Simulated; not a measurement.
# Na₂S: valence photoemission at four photon energies

Na₂S in the cubic space group Fm3̄m, with a = 6.547 Å. Calculated with the PBE0 functional (a plane-wave cutoff of 420 eV and 6 × 6 × 6 k-points). Each shell's density of states is weighted with its atomic cross section and its angular factor (linearly polarised light, analyser at 0°) and broadened (Gaussian of 0.45 eV, Lorentzian of 0.05 eV).

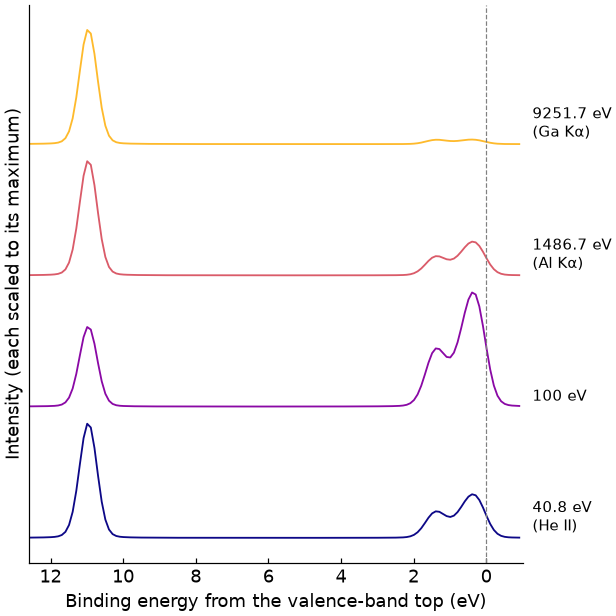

Shares of the plotted intensity:

| photon energy | S 3s (%) | S 3p (%) |
| --- | --- | --- |
| 40.8 eV (He II) | 56 | 39 |
| 100 eV | 27 | 72 |
| 1486.7 eV (Al Kα) | 63 | 34 |
| 9251.7 eV (Ga Kα) | 92 | 6 |

The strongest peak in the plot lies at 11.0 eV for 40.8 eV photons and at 0.4 eV for 100 eV photons. S 3s gives 56 % of the plotted intensity at 40.8 eV and 92 % at 9251.7 eV. The share of S 3s dips to 27 % at 100 eV. Another strong line lies outside the plot: Na 2p at 24.5 eV (with 40.8, 100 and 1486.7 eV photons).

Kohn–Sham levels stand in for ionisation energies here, which is an approximation.

Run time: 11 s on 2 threads of Arm Neoverse V2, shared host (SCF and DOS, PBE0, Na2S, 3 atoms, k-mesh 6×6×6, cutoff 420 eV).
